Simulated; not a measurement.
# Phonons of GaAs with LDA and PBE+D3(BJ)

GaAs, cubic, space group F4̄3m (No. 216). Each set was computed at the lattice constants that its functional gives at zero pressure. Both runs share their settings: phonons by linear response on a 4 × 4 × 4 mesh of wavevectors (a plane-wave cutoff of 420 eV and 12 × 12 × 12 k-points).

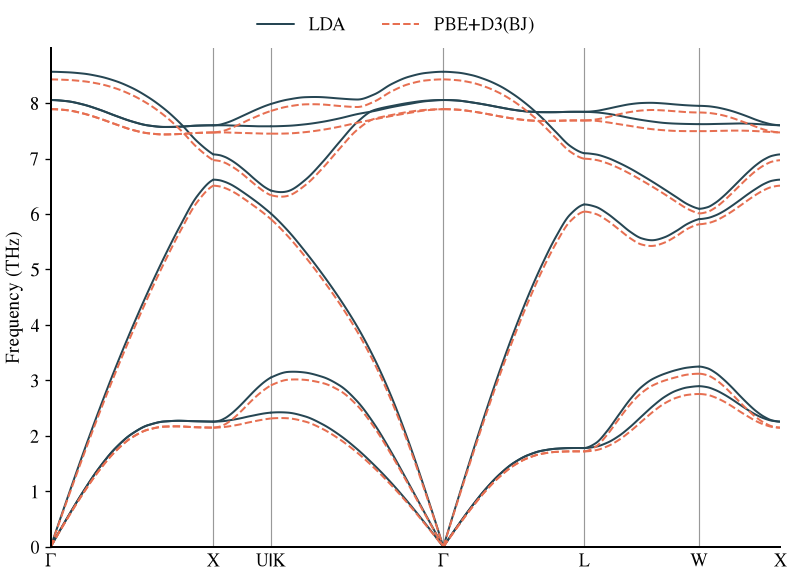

| functional | lattice constants | highest frequency on the path |
| --- | --- | --- |
| LDA | a = 5.603 Å | 8.57 THz |
| PBE+D3(BJ) | a = 5.676 Å | 8.43 THz |

LDA has the smaller cell and the higher top frequency, PBE+D3(BJ) the larger cell and the lower: 3.9 % more volume goes with a top frequency 1.6 % lower. At X the lowest branch lies at 2.26 THz (LDA) and 2.15 THz (PBE+D3(BJ)).

Measured cost of the runs behind these results (DFPT phonons, GaAs, 2 atoms, k-mesh 12×12×12, cutoff 420 eV, q-mesh 4×4×4), on shared hosts:

| level | hardware | wall time |
| --- | --- | --- |
| LDA | 4 threads of AMD EPYC 9R14 (Zen 4) | 3.3 min |
| PBE+D3(BJ) | 4 threads of Intel Xeon Platinum 8488C (Sapphire Rapids) | 3.7 min |
